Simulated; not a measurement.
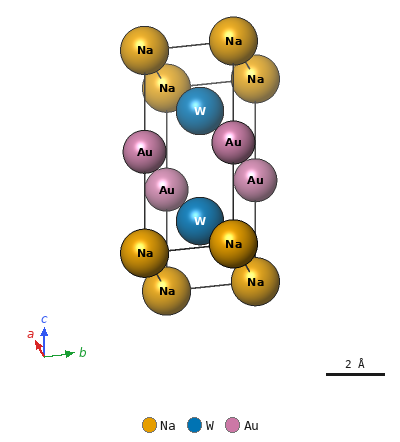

Figure 1. The input geometry (spheres-only view of the cell of the calculation, seen at an oblique angle). An atom can appear more than once, as a periodic image.

Geometry relaxation, with input and output: NaW2Au (part 1 of 2)

NaW2Au (P4/mmm, 4 atoms in the cell), computed with DFT PBE, scalar-relativistic, plane waves, PAW, no spin polarisation.

The structure was made by a generator, so it may or may not be a known phase.

### Input file
```yaml
crystal:
  lattice:
    - [3.15637753, 0.0, 0.0]
    - [0.0, 3.15637753, 0.0]
    - [0.0, 0.0, 7.73051385]
  atoms:
    - { symbol: Na, position: [0.0, 0.0, 0.0] }
    - { symbol: W, position: [0.5, 0.5, 0.22855499] }
    - { symbol: W, position: [0.5, 0.5, 0.77144501] }
    - { symbol: Au, position: [0.0, 0.0, 0.5] }
basis:
  ecutwfc: 420
kpoints:
  mp_grid: { grid: [6, 6, 2] }
hamiltonian:
  xc: pbe
scf:
  occupations: { method: gaussian, width: 0.1 }
  lower_state_search: "off"
output:
  forces: true
  stress: true
  eigenvalues: true
relax:
  adjacent_minimum: "off"
  f_tol: 0.04
  max_steps: 70
  cell: { stress_tol: 0.4 }
```

Hardware: 1 thread of Intel Xeon (Sapphire Rapids), 16 GiB of memory available, shared host.

Run as:
```bash
dft run input.yaml --threads 1 --pin off --max-ram 2560MiB --backend cpu --events-out ev --progress --plain --runs-dir out
```

### Log
```
Engine: dft, x86_64-unknown-linux-gnu
Pseudopotentials: kind: paw
Pseudopotential: Na, paw, valence charge 9, recommended cutoff 420 eV (normal), Na.paw
Pseudopotential: W, paw, valence charge 14, recommended cutoff 420 eV (normal), W.paw
Pseudopotential: Au, paw, valence charge 19, recommended cutoff 420 eV (normal), Au.paw
Functional definition: PBE
  parameter kappa = 0.804
  parameter beta = 0.06672455060314922
  exchange = pbe_x(kappa = kappa, mu = beta*pi^2/3)
  correlation = pbe_c(beta = beta)
Crystal: 4 atoms, lattice volume = 77.017 Å³
Basis set: ecut = 420 eV, 1521 PW (Γ), exchange–correlation on 48×48×108 points (8 copies of the dense FFT grid, shifted against one another)
Bands: 34, of which v1, the nominal top of the filled ones, is band 28 counted from 1 (27 counted from 0)
Symmetry: 16 space group operations
Space group: P4/mmm (ITA 123), of the structure as read, at distance tolerance 4.3e-5 Å
k-points: 20 of 72
Non-local potential: Na, projectors of the file, l = 0: 3, l = 1: 2, l = 2: 1
Non-local potential: W, projectors of the file, l = 0: 3, l = 1: 2, l = 2: 2, l = 3: 1
Non-local potential: Au, projectors of the file, l = 0: 3, l = 1: 2, l = 2: 2, l = 3: 1
PAW form: soft (Blöchl's): semilocal exchange-correlation on the pseudo side does not see the compensation charge
PAW one-centre angular grid: Na, 110 points (default); XC on 64 Gauss nodes
PAW one-centre angular grid: W, 590 points (default); XC on 64 Gauss nodes
PAW one-centre angular grid: Au, 590 points (default); XC on 64 Gauss nodes
Initial density: superposition of atomic densities (neutral atoms: chi_scale 0, normalization atom), corrected by the library's trained network
Initial wavefunctions: pseudopotential atomic-orbital guess
Functional: x = pbe(κ = 0.804, μ = 0.2195149727645171), c = pbe(β = 0.06672455060314922)
SCF iter   1: F=—  HF=-35398.959021 eV  |F-HF|=—  |Δ(HF+E_count)|=         —  Δρ=6.56e-3  dr2=3.82e-2  ethr=1.77e-3  ⟨swp⟩=4.5  Hψ=2172  notcnv=0
preconditioner: auto → Resta (q_TF=auto, 2.587 Å⁻¹)  ε∞=8.6  [insulator: Δε(μ)=0.122 eV  Ē_g=8.397 eV  σ=0.100 eV  W_gap=0.60  n_scr=26 (ndim 8)  ℏωp=23.2 eV  f_vac=0.000  D(μ)=1.93/eV (n_scr^D=8)  ε∞_Penn≈8.6]
SCF iter   2: F=—  HF=-35398.955165 eV  |F-HF|=—  |Δ(HF+E_count)|=   3.86e-3  Δρ=3.69e-3  dr2=1.25e-2  ethr=6.82e-5  ⟨swp⟩=1.6  Hψ=855  notcnv=0
SCF iter   3: F=—  HF=-35398.952594 eV  |F-HF|=—  |Δ(HF+E_count)|=   2.57e-3  Δρ=5.06e-4  dr2=2.45e-4  ethr=2.24e-5  ⟨swp⟩=2.0  Hψ=873  notcnv=0
SCF iter   4: F=—  HF=-35398.952570 eV  |F-HF|=—  |Δ(HF+E_count)|=   2.34e-5  Δρ=1.54e-4  dr2=1.47e-5  ethr=4.37e-7  ⟨swp⟩=2.1  Hψ=1091  notcnv=0
SCF iter   5: F=—  HF=-35398.952558 eV  |F-HF|=—  |Δ(HF+E_count)|=   1.25e-5  Δρ=3.72e-5  dr2=1.01e-6  ethr=2.63e-8  ⟨swp⟩=2.0  Hψ=1083  notcnv=0
SCF iter   6: F=—  HF=-35398.952558 eV  |F-HF|=—  |Δ(HF+E_count)|=   7.94e-8  Δρ=1.15e-5  dr2=1.01e-7  ethr=1.79e-10  ⟨swp⟩=8.1  Hψ=2876  notcnv=0
SCF iter   7: F=-35398.952558 eV  HF=-35398.952558 eV  |F-HF|=0.00e0  |Δ(HF+E_count)|=  5.31e-10  Δρ=2.62e-6  dr2=5.57e-9  ethr=1.79e-10  ⟨swp⟩=3.9  Hψ=1950  notcnv=0
SCF 1 converged in 7 iterations: F = -35398.952558 eV  dr2 = 5.57e-9
  greatest PAW one-centre occupation: 1.000 electrons in one spin orbital (limit 2), on the Au atom at site 3 (counted from 0), in its partial waves of l = 0
relax step   1: F+E_penalty+E_count = -35398.95255755 eV  Δ(F+E_penalty+E_count) = +0.000e0 eV  max|allowed force component| = 1.896e0 eV/Å  Δτ_max = 0.0000 Å  P = -15.240 GPa  Ω = 77.017 Å³  (7 SCF iters, dr2 threshold 1.00e-7 eV, accepted)
Crystal: 4 atoms, lattice volume = 68.311 Å³
Basis set: ecut = 420 eV, 1289 PW (Γ), exchange–correlation on 48×48×108 points (8 copies of the dense FFT grid, shifted against one another)
Initial density: handed on by an earlier stage of this run
Initial wavefunctions: those handed on with the density
SCF iter   1: F=—  HF=-35400.479284 eV  |F-HF|=—  |Δ(HF+E_count)|=         —  Δρ=3.84e-2  dr2=4.00e0  ethr=3.10e-3  ⟨swp⟩=5.0  Hψ=2267  notcnv=0
preconditioner: auto → Kerker (q_TF=auto, 2.639 Å⁻¹)  [metal: Δε(μ)=0.025 eV  Ē_g=8.977 eV  σ=0.100 eV  W_gap=0.14  n_scr=18 (ndim 8)  ℏωp=24.6 eV  f_vac=0.000  D(μ)=5.37/eV (n_scr^D=56)]
SCF iter   2: F=—  HF=-35400.216704 eV  |F-HF|=—  |Δ(HF+E_count)|=   2.63e-1  Δρ=2.00e-2  dr2=1.41e0  ethr=3.10e-3  ⟨swp⟩=1.4  Hψ=857  notcnv=0  defer=2
SCF iter   3: F=—  HF=-35400.061528 eV  |F-HF|=—  |Δ(HF+E_count)|=   1.55e-1  Δρ=5.07e-3  dr2=1.20e-1  ethr=2.52e-3  ⟨swp⟩=2.0  Hψ=822  notcnv=0  defer=8
SCF iter   4: F=—  HF=-35400.046441 eV  |F-HF|=—  |Δ(HF+E_count)|=   1.51e-2  Δρ=1.60e-3  dr2=1.98e-3  ethr=2.14e-4  ⟨swp⟩=1.4  Hψ=861  notcnv=0  defer=18
SCF iter   5: F=—  HF=-35400.046282 eV  |F-HF|=—  |Δ(HF+E_count)|=   1.60e-4  Δρ=4.36e-4  dr2=1.81e-4  ethr=3.53e-6  ⟨swp⟩=2.0  Hψ=929  notcnv=0  defer=18
SCF iter   6: F=—  HF=-35400.046228 eV  |F-HF|=—  |Δ(HF+E_count)|=   5.33e-5  Δρ=1.72e-4  dr2=2.46e-5  ethr=3.24e-7  ⟨swp⟩=2.0  Hψ=1088  notcnv=0  defer=18
SCF iter   7: F=—  HF=-35400.046220 eV  |F-HF|=—  |Δ(HF+E_count)|=   8.70e-6  Δρ=4.67e-5  dr2=2.45e-6  ethr=4.40e-8  ⟨swp⟩=2.0  Hψ=1093  notcnv=0  defer=18
SCF iter   8: F=-35400.046219 eV  HF=-35400.046219 eV  |F-HF|=1.63e-7  |Δ(HF+E_count)|=   5.99e-7  Δρ=1.24e-5  dr2=2.31e-7  ethr=7.14e-10  ⟨swp⟩=8.9  Hψ=2735  notcnv=0
SCF 2 converged in 8 iterations: F = -35400.046219 eV  dr2 = 2.31e-7
[... from here on the iterations of each SCF are left out, up to the last one ...]
relax step   2: F+E_penalty+E_count = -35400.04621886 eV  Δ(F+E_penalty+E_count) = -1.094e0 eV  max|allowed force component| = 4.653e-1 eV/Å  Δτ_max = 0.1860 Å  P = +1.219 GPa  Ω = 68.311 Å³  energy of the carried Pulay correction = +2.051e-3 eV  (8 SCF iters, dr2 threshold 4.00e-7 eV, accepted)
Crystal: 4 atoms, lattice volume = 68.464 Å³
Basis set: ecut = 420 eV, 1327 PW (Γ), exchange–correlation on 48×48×108 points (8 copies of the dense FFT grid, shifted against one another)
preconditioner: auto → Kerker (q_TF=auto, 2.638 Å⁻¹)  [metal: Δε(μ)=0.026 eV  Ē_g=9.332 eV  σ=0.100 eV  W_gap=0.15  n_scr=18 (ndim 8)  ℏωp=24.6 eV  f_vac=0.000  D(μ)=4.37/eV (n_scr^D=48)]
SCF 3 converged in 7 iterations: F = -35400.503162 eV  dr2 = 7.27e-8
relax step   3: F+E_penalty+E_count = -35400.50316172 eV  Δ(F+E_penalty+E_count) = -4.569e-1 eV  max|allowed force component| = 9.425e-2 eV/Å  Δτ_max = 0.0822 Å  P = +4.020 GPa  Ω = 68.464 Å³  energy of the carried Pulay correction = +2.013e-3 eV  (7 SCF iters, dr2 threshold 4.00e-7 eV, accepted)
Crystal: 4 atoms, lattice volume = 69.262 Å³
Basis set: ecut = 420 eV, 1359 PW (Γ), exchange–correlation on 48×48×108 points (8 copies of the dense FFT grid, shifted against one another)
preconditioner: auto → Kerker (q_TF=auto, 2.633 Å⁻¹)  [metal: Δε(μ)=0.049 eV  Ē_g=9.405 eV  σ=0.100 eV  W_gap=0.26  n_scr=18 (ndim 8)  ℏωp=24.4 eV  f_vac=0.000  D(μ)=3.82/eV (n_scr^D=40)]
SCF 4 converged in 7 iterations: F = -35400.924356 eV  dr2 = 2.26e-7
relax step   4: F+E_penalty+E_count = -35400.92435565 eV  Δ(F+E_penalty+E_count) = -4.212e-1 eV  max|allowed force component| = 1.679e-2 eV/Å  Δτ_max = 0.0057 Å  P = +1.902 GPa  Ω = 69.262 Å³  energy of the carried Pulay correction = +1.815e-3 eV  (7 SCF iters, dr2 threshold 4.00e-7 eV, accepted)
Crystal: 4 atoms, lattice volume = 69.125 Å³
Basis set: ecut = 420 eV, 1369 PW (Γ), exchange–correlation on 48×48×108 points (8 copies of the dense FFT grid, shifted against one another)
preconditioner: auto → Kerker (q_TF=auto, 2.634 Å⁻¹)  [metal: Δε(μ)=0.028 eV  Ē_g=9.531 eV  σ=0.100 eV  W_gap=0.16  n_scr=18 (ndim 8)  ℏωp=24.5 eV  f_vac=0.000  D(μ)=4.38/eV (n_scr^D=48)]
SCF 5 converged in 6 iterations: F = -35401.345862 eV  dr2 = 3.48e-7
relax step   5: F+E_penalty+E_count = -35401.34586223 eV  Δ(F+E_penalty+E_count) = -4.215e-1 eV  max|allowed force component| = 2.625e-1 eV/Å  Δτ_max = 0.0098 Å  P = +2.485 GPa  Ω = 69.125 Å³  energy of the carried Pulay correction = +1.849e-3 eV  (6 SCF iters, dr2 threshold 4.00e-7 eV, accepted)
Crystal: 4 atoms, lattice volume = 69.573 Å³
Basis set: ecut = 420 eV, 1379 PW (Γ), exchange–correlation on 48×48×108 points (8 copies of the dense FFT grid, shifted against one another)
preconditioner: auto → Kerker (q_TF=auto, 2.631 Å⁻¹)  [metal: Δε(μ)=0.021 eV  Ē_g=9.737 eV  σ=0.100 eV  W_gap=0.12  n_scr=18 (ndim 8)  ℏωp=24.4 eV  f_vac=0.000  D(μ)=2.56/eV (n_scr^D=18)]
SCF 6 converged in 7 iterations: F = -35401.717449 eV  dr2 = 3.14e-7
relax step   6: F+E_penalty+E_count = -35401.71744920 eV  Δ(F+E_penalty+E_count) = -3.716e-1 eV  max|allowed force component| = 1.268e-1 eV/Å  Δτ_max = 0.0432 Å  P = +2.975 GPa  Ω = 69.573 Å³  energy of the carried Pulay correction = +1.738e-3 eV  (7 SCF iters, dr2 threshold 4.00e-7 eV, accepted)
Crystal: 4 atoms, lattice volume = 69.609 Å³
Basis set: ecut = 420 eV, 1387 PW (Γ), exchange–correlation on 48×48×108 points (8 copies of the dense FFT grid, shifted against one another)
preconditioner: auto → Kerker (q_TF=auto, 2.631 Å⁻¹)  [metal: Δε(μ)=0.027 eV  Ē_g=9.906 eV  σ=0.100 eV  W_gap=0.15  n_scr=18 (ndim 8)  ℏωp=24.4 eV  f_vac=0.000  D(μ)=2.03/eV (n_scr^D=6)]
SCF 7 converged in 7 iterations: F = -35401.962660 eV  dr2 = 1.32e-7
relax step   7: F+E_penalty+E_count = -35401.96265965 eV  Δ(F+E_penalty+E_count) = -2.452e-1 eV  max|allowed force component| = 5.584e-2 eV/Å  Δτ_max = 0.0083 Å  P = +2.335 GPa  Ω = 69.609 Å³  energy of the carried Pulay correction = +1.729e-3 eV  (7 SCF iters, dr2 threshold 4.00e-7 eV, accepted)
Crystal: 4 atoms, lattice volume = 70.913 Å³
Basis set: ecut = 420 eV, 1397 PW (Γ), exchange–correlation on 48×48×108 points (8 copies of the dense FFT grid, shifted against one another)
preconditioner: auto → Kerker (q_TF=auto, 2.623 Å⁻¹)  [metal: Δε(μ)=0.016 eV  Ē_g=9.970 eV  σ=0.100 eV  W_gap=0.09  n_scr=20 (ndim 8)  ℏωp=24.2 eV  f_vac=0.000  D(μ)=2.44/eV (n_scr^D=18)]
SCF 8 converged in 8 iterations: F = -35402.022891 eV  dr2 = 1.07e-7
relax step   8: F+E_penalty+E_count = -35402.02289107 eV  Δ(F+E_penalty+E_count) = -6.023e-2 eV  max|allowed force component| = 1.634e-1 eV/Å  Δτ_max = 0.0045 Å  P = -0.857 GPa  Ω = 70.913 Å³  energy of the carried Pulay correction = +1.413e-3 eV  (8 SCF iters, dr2 threshold 4.00e-7 eV, accepted)
Crystal: 4 atoms, lattice volume = 70.465 Å³
preconditioner: auto → Kerker (q_TF=auto, 2.626 Å⁻¹)  [metal: Δε(μ)=0.024 eV  Ē_g=9.993 eV  σ=0.100 eV  W_gap=0.13  n_scr=20 (ndim 8)  ℏωp=24.2 eV  f_vac=0.000  D(μ)=2.43/eV (n_scr^D=18)]
SCF 9 converged in 7 iterations: F = -35402.025025 eV  dr2 = 6.83e-8
relax step   9: F+E_penalty+E_count = -35402.02502487 eV  Δ(F+E_penalty+E_count) = -2.134e-3 eV  max|allowed force component| = 5.458e-2 eV/Å  Δτ_max = 0.0152 Å  P = +0.892 GPa  Ω = 70.465 Å³  energy of the carried Pulay correction = +1.521e-3 eV  (7 SCF iters, dr2 threshold 4.00e-7 eV, accepted)
Crystal: 4 atoms, lattice volume = 70.749 Å³
preconditioner: auto → Kerker (q_TF=auto, 2.624 Å⁻¹)  [metal: Δε(μ)=0.047 eV  Ē_g=9.975 eV  σ=0.100 eV  W_gap=0.25  n_scr=20 (ndim 8)  ℏωp=24.2 eV  f_vac=0.000  D(μ)=2.41/eV (n_scr^D=18)]
SCF 10 converged in 6 iterations: F = -35402.026496 eV  dr2 = 3.73e-7
relax step  10: F+E_penalty+E_count = -35402.02649600 eV  Δ(F+E_penalty+E_count) = -1.471e-3 eV  max|allowed force component| = 3.622e-3 eV/Å  Δτ_max = 0.0026 Å  P = +0.048 GPa  Ω = 70.749 Å³  energy of the carried Pulay correction = +1.452e-3 eV  (6 SCF iters, dr2 threshold 4.00e-7 eV, accepted)
Basis set: ecut = 420 eV, 1397 PW (Γ), exchange–correlation on 36×36×144 points (8 copies of the dense FFT grid, shifted against one another)
Initial wavefunctions: pseudopotential atomic-orbital guess (no wavefunctions were taken with the density)
preconditioner: auto → Kerker (q_TF=auto, 2.624 Å⁻¹)  [metal: Δε(μ)=0.021 eV  Ē_g=9.975 eV  σ=0.100 eV  W_gap=0.12  n_scr=20 (ndim 8)  ℏωp=24.2 eV  f_vac=0.000  D(μ)=2.44/eV (n_scr^D=18)]
SCF 11 converged in 7 iterations: F = -35402.126941 eV  dr2 = 2.18e-9
relax step  11: F+E_penalty+E_count = -35402.12694086 eV  Δ(F+E_penalty+E_count) = -1.004e-1 eV  max|allowed force component| = 7.651e-3 eV/Å  Δτ_max = 0.0000 Å  P = +2.077 GPa  Ω = 70.749 Å³  stress off target by 5.79e0 GPa  SCF on the basis re-selected at this cell (its energy is not comparable with the rows above)  (7 SCF iters)
basis re-selected at this cell: Δ(F+E_penalty+E_count) = -1.004e-1 eV, ΔP = +2.029 GPa vs the last step (what re-selecting the basis moved, of the pressure what is left beyond the Pulay correction that the steps carried, after the strain that the cell walked since its last selection, with what the two solves' SCF thresholds leave and, on support functions, any second-order correction that the steps lacked; it is no measure of the basis error at this ecutwfc). The dense FFT grid was sized anew with the basis: this SCF ran on 18×18×72 points, the steps before it on 24×24×54, so part of this shift can come from that change (see relax.cell in the input reference). This SCF's stress stands 5.79e0 GPa from its target on what of the cell is left free (relax.cell.stress_tol is 4.00e-1 GPa) and its largest allowed force component is 7.65e-3 eV/Å (relax.f_tol is 4.00e-2 eV/Å): not within both, so this SCF does not close the relaxation
Crystal: 4 atoms, lattice volume = 71.813 Å³
Basis set: ecut = 420 eV, 1389 PW (Γ), exchange–correlation on 36×36×144 points (8 copies of the dense FFT grid, shifted against one another)
preconditioner: auto → Kerker (q_TF=auto, 2.618 Å⁻¹)  [metal: Δε(μ)=0.090 eV  Ē_g=6.014 eV  σ=0.100 eV  W_gap=0.47  n_scr=20 (ndim 8)  ℏωp=21.5 eV  f_vac=0.000  D(μ)=2.07/eV (n_scr^D=6)]
SCF 12 converged in 8 iterations: F = -35402.164592 eV  dr2 = 4.55e-8
relax step  12: F+E_penalty+E_count = -35402.16459218 eV  Δ(F+E_penalty+E_count) = -3.765e-2 eV  max|allowed force component| = 7.473e-3 eV/Å  Δτ_max = 0.0103 Å  P = +0.711 GPa  Ω = 71.813 Å³  energy of the carried Pulay correction = -2.687e-4 eV  (8 SCF iters, dr2 threshold 4.00e-7 eV, accepted)
Crystal: 4 atoms, lattice volume = 72.553 Å³
Basis set: ecut = 420 eV, 1421 PW (Γ), exchange–correlation on 36×36×144 points (8 copies of the dense FFT grid, shifted against one another)
preconditioner: auto → Resta (q_TF=auto, 2.613 Å⁻¹)  ε∞=13.9  [insulator: Δε(μ)=0.122 eV  Ē_g=5.956 eV  σ=0.100 eV  W_gap=0.60  n_scr=20 (ndim 8)  ℏωp=21.4 eV  f_vac=0.000  D(μ)=1.89/eV (n_scr^D=6)  ε∞_Penn≈13.9]
SCF 13 converged in 6 iterations: F = -35402.169857 eV  dr2 = 2.53e-7
relax step  13: F+E_penalty+E_count = -35402.16985706 eV  Δ(F+E_penalty+E_count) = -5.265e-3 eV  max|allowed force component| = 9.007e-3 eV/Å  Δτ_max = 0.0086 Å  P = -0.112 GPa  Ω = 72.553 Å³  energy of the carried Pulay correction = -4.544e-4 eV  (6 SCF iters, dr2 threshold 4.00e-7 eV, accepted)
iter 1 solved again at ethr=4.19e-8 eV; its pass at ethr=3.10e-3 eV (dr2=2.35e-5 eV) is discarded
SCF iter   1: F=—  HF=-35402.170040 eV  |F-HF|=—  |Δ(HF+E_count)|=         —  Δρ=3.26e-4  dr2=3.03e-6  ethr=4.19e-8  ⟨swp⟩=3.9  Hψ=4095  notcnv=0
preconditioner: auto → Resta (q_TF=auto, 2.613 Å⁻¹)  ε∞=14.2  [insulator: Δε(μ)=0.103 eV  Ē_g=5.889 eV  σ=0.100 eV  W_gap=0.52  n_scr=20 (ndim 8)  ℏωp=21.4 eV  f_vac=0.000  D(μ)=1.95/eV (n_scr^D=6)  ε∞_Penn≈14.2]
SCF iter   2: F=—  HF=-35402.170257 eV  |F-HF|=—  |Δ(HF+E_count)|=   2.17e-4  Δρ=1.66e-4  dr2=6.64e-7  ethr=5.42e-9  ⟨swp⟩=2.0  Hψ=1000  notcnv=0
SCF iter   3: F=—  HF=-35402.170343 eV  |F-HF|=—  |Δ(HF+E_count)|=   8.57e-5  Δρ=1.44e-5  dr2=7.59e-8  ethr=1.19e-9  ⟨swp⟩=2.0  Hψ=1115  notcnv=0
SCF iter   4: F=—  HF=-35402.170343 eV  |F-HF|=—  |Δ(HF+E_count)|=   5.29e-7  Δρ=3.51e-6  dr2=1.23e-8  ethr=1.36e-10  ⟨swp⟩=2.0  Hψ=1067  notcnv=0
iter 5 did not close the SCF: its close was put off for the readings that it lacked (scf_convergence_deferred on its scf_iter line)
SCF iter   5: F=-35402.170343 eV  HF=-35402.170343 eV  |F-HF|=5.31e-10  |Δ(HF+E_count)|=   1.35e-9  Δρ=7.62e-7  dr2=1.16e-9  ethr=2.19e-11  ⟨swp⟩=2.0  Hψ=1053  notcnv=0
SCF iter   6: F=-35402.170343 eV  HF=-35402.170343 eV  |F-HF|=2.18e-11  |Δ(HF+E_count)|=  4.37e-11  Δρ=1.70e-7  dr2=4.47e-11  ethr=2.07e-12  ⟨swp⟩=2.7  Hψ=1994  notcnv=0
SCF 14 converged in 6 iterations: F = -35402.170343 eV  dr2 = 4.47e-11
relax step  14: F+E_penalty+E_count = -35402.17034305 eV  Δ(F+E_penalty+E_count) = -4.860e-4 eV  max|allowed force component| = 8.923e-3 eV/Å  Δτ_max = 0.0000 Å  P = -0.112 GPa  Ω = 72.553 Å³  stress off target by 2.18e-1 GPa  SCF on the basis re-selected at this cell (its energy is not comparable with the rows above)  (6 SCF iters)
```

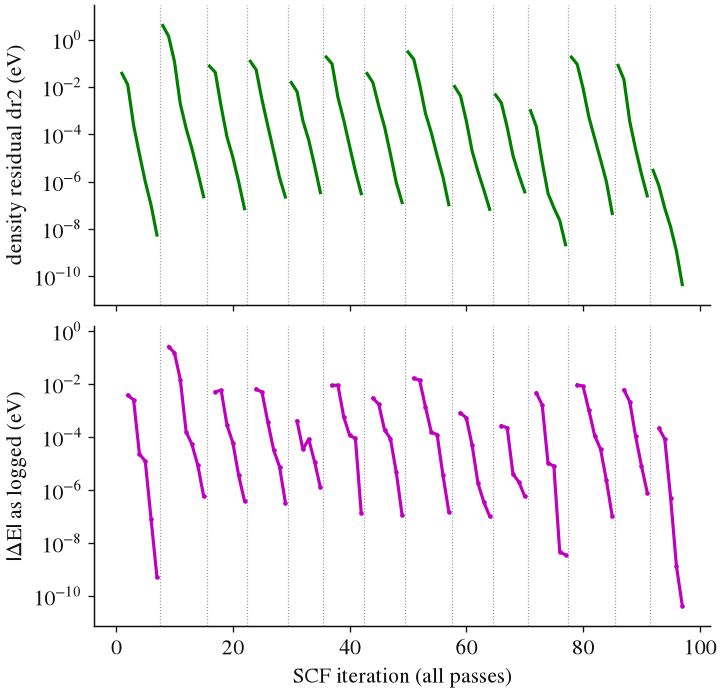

Figure 2. Convergence of the self-consistent field: density residual dr2 and size of the energy change against the SCF iteration. The dotted lines part the SCF passes of the relaxation: geometry steps, rejected trials and re-solves on a re-selected basis. The 14 passes take 6 to 8 iterations each, 97 in all.

The PBE cell relaxation behind this (4 atoms in its input) took 36 s of wall time on one thread of Intel Xeon Platinum 8488C (Sapphire Rapids). The machine was shared with other jobs. The program was a development build.
